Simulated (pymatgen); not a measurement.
# Diffraction lines of AlAs

AlAs is cubic, space group F4̄3m (No. 216). This is a computed pattern, not a measured one: kinematic X-ray intensities for Mo Kα radiation (0.7107 Å) from 2° to 50°, with a B factor of 0.4 Å² and neutral spherical atoms. Lines under 0.5 % of the strongest are left out.

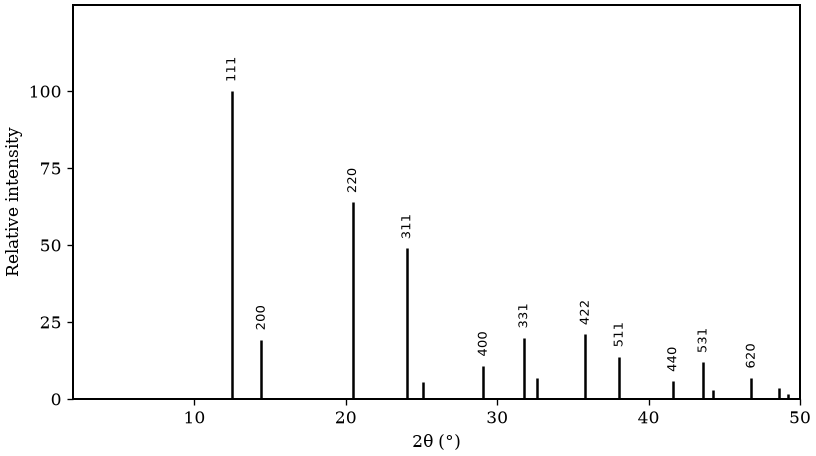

## Exercises

1. Which spacing of lattice planes gives the strongest line?
2. The line at 24.03° is (311). How long is the edge of the cubic cell?
3. Where would the line at 24.03° stand with Cr Kα radiation (2.291 Å)?

## Answers

1. d = λ / (2 sin θ) = 0.7107 / (2 × sin 6.240°) = 3.269 Å; the planes are (111).
2. a = d√11 = 1.707 × 3.317 = 5.66 Å.
3. The spacing stays at 1.707 Å, so sin θ = 2.291 / (2 × 1.707) = 0.6711 and 2θ = 84.3°.

The run (pymatgen, X-ray powder pattern, AlAs) took 2.5 s on 1 thread of Arm Neoverse N1, shared host.
